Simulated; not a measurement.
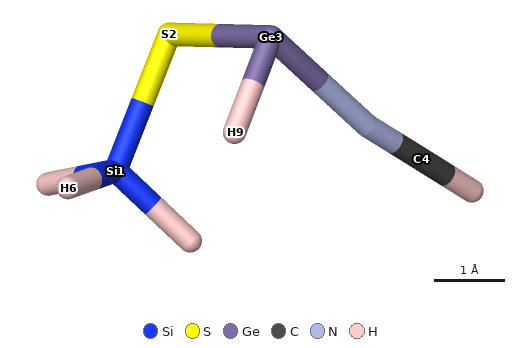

Figure 1. The structure (stick view, seen at a tilt; atoms are numbered from 1 in the order of the input). Sticks mark near contacts.

CH5GeNSSi: single-point calculation

CH5GeNSSi, computed with RKS PBE0-D4/def2-TZVPP.

The geometry comes from this level: PBE0-D4/def2-TZVP.

Input file
```yaml
crystal:
  periodic: [false, false, false]
  atoms:
    - {symbol: Si, position_ang: [-1.715222, 0.282211, -0.443935]}
    - {symbol: S, position_ang: [-0.658341, -1.412701, -1.153385]}
    - {symbol: Ge, position_ang: [1.404866, -0.480661, -1.503001]}
    - {symbol: C, position_ang: [2.042753, -0.513271, 1.758605]}
    - {symbol: N, position_ang: [1.795253, -0.363594, 0.653984]}
    - {symbol: H, position_ang: [-1.767222, 1.368439, -1.456137]}
    - {symbol: H, position_ang: [-1.098113, 0.826239, 0.797895]}
    - {symbol: H, position_ang: [-3.109237, -0.130730, -0.116940]}
    - {symbol: H, position_ang: [0.920050, 1.028975, -1.328348]}
    - {symbol: H, position_ang: [2.268312, -0.656108, 2.794263]}
basis:
  gaussian: {orbitals: def2-TZVPP}
hamiltonian: {xc: pbe0, dispersion: d4}
output: {orbitals: {seedname: orbitals}}
```

Hardware: 4 threads of Arm Neoverse V2, 23 GiB of memory available, shared host.

Launched with:
```bash
dft run in.yaml --threads 4 --pin off --events-out ev --progress --plain --max-ram 10444MiB
```

The program's output
```
Functional definition: PBE0
  name "PBE0"
  cite "Adamo & Barone, J. Chem. Phys. 110, 6158 (1999) doi:10.1063/1.478522"
  cite "Perdew, Burke & Ernzerhof, Phys. Rev. Lett. 77, 3865 (1996) doi:10.1103/PhysRevLett.77.3865"
  parent pbe
  parameter a = 0.25
  parameter kappa = 0.804
  parameter beta = 0.06672455060314922
  exchange = (1 - a)*pbe_x(kappa = kappa, mu = beta*pi^2/3) + a*exact_x
  correlation = pbe_c(beta = beta)
1637 factors; their error is unknown
mean field evaluation 1: about -77819.5937 eV, gradient 4.3e1 eV
mean field evaluation 2: about -77814.2023 eV, gradient 6.6e1 eV
mean field evaluation 4: about -77823.3437 eV, gradient 4.3e0 eV
mean field evaluation 8: about -77823.3810 eV, gradient 2.1e-1 eV
mean field evaluation 16: about -77823.6842 eV, gradient 2.1e-4 eV
mean field -77823.68423055 eV, -2859.9676446849 hartree, gradient 4.2e-5 eV, S^2 0.000000; 0 other end points of the search recorded, 0 dependent functions left out
reference -77823.68426377 eV, -2859.9676459058 hartree; 40, 40 occupied and 224, 224 virtual orbitals, 1637 factors
Total energy: -77823.94774702 eV, -2859.9773287367 hartree
```

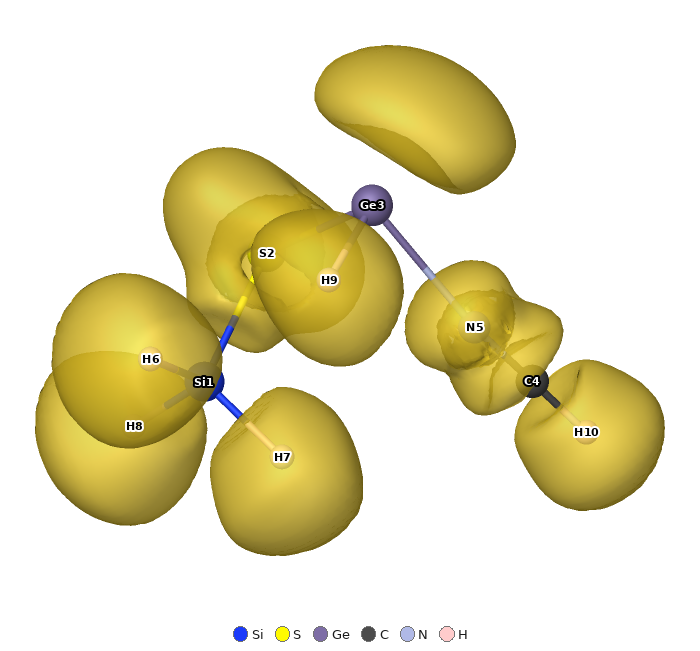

Figure 2. Isosurface of the electron localisation function at 0.75 (yellow), seen at a tilt. Core shells and regions of very low density are left out. Profiles from the grid: C–N (1.14 Å): the ELF peaks at about 0.85 between the atoms; a multiple bond by its length, whose ELF region spreads away from the axis.

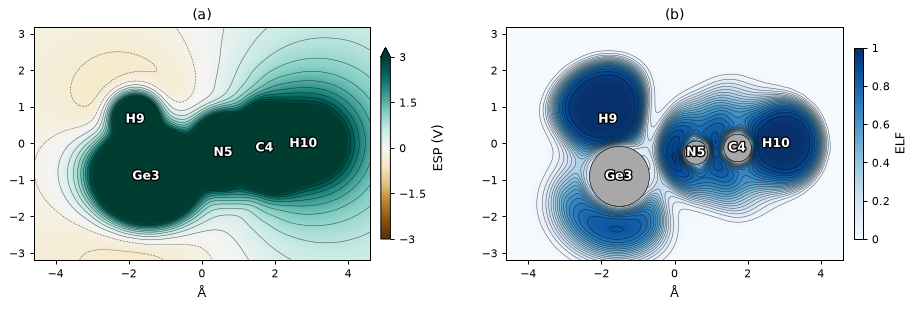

Figure 3. (a) electrostatic potential; (b) electron localisation function on the plane of atoms Ge3, N5 and C4. Grey discs, where drawn, cover atomic cores. Atoms in the plane: Ge, C, N and H. C–N (1.14 Å): the ELF peaks at about 0.85 between the atoms (a double or triple bond). Ge–N (2.20 Å): the ELF peaks at about 0.95 in the valence shell of N, 0.6 Å from its nucleus, and is about 0.30 at the midpoint. Ge–H (1.60 Å): the ELF climbs to about 1 towards the hydrogen.

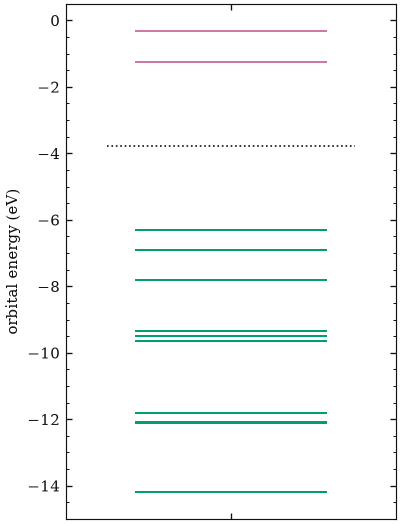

Figure 4. Orbital energies near the frontier; the dotted line parts filled from empty levels, and levels within 0.02 eV of each other stand side by side. Highest filled −6.31 eV, lowest empty −1.27 eV, 5.04 eV apart.

Results in brief

```json
{"quantity": "outcome", "value": "converged"}
{"quantity": "total energy", "value": "−77823.9477 eV"}
{"quantity": "mean-field energy", "value": "−77823.6843 eV"}
{"quantity": "dispersion energy", "value": "−0.2635 eV"}
{"quantity": "SCF solution under orbital rotations", "value": "stable"}
{"quantity": "HOMO", "value": "−6.31 eV"}
{"quantity": "LUMO", "value": "−1.27 eV"}
{"quantity": "wall time", "value": "4 s (CPU time 15 s)"}
{"quantity": "peak memory", "value": "0.88 GiB"}
```
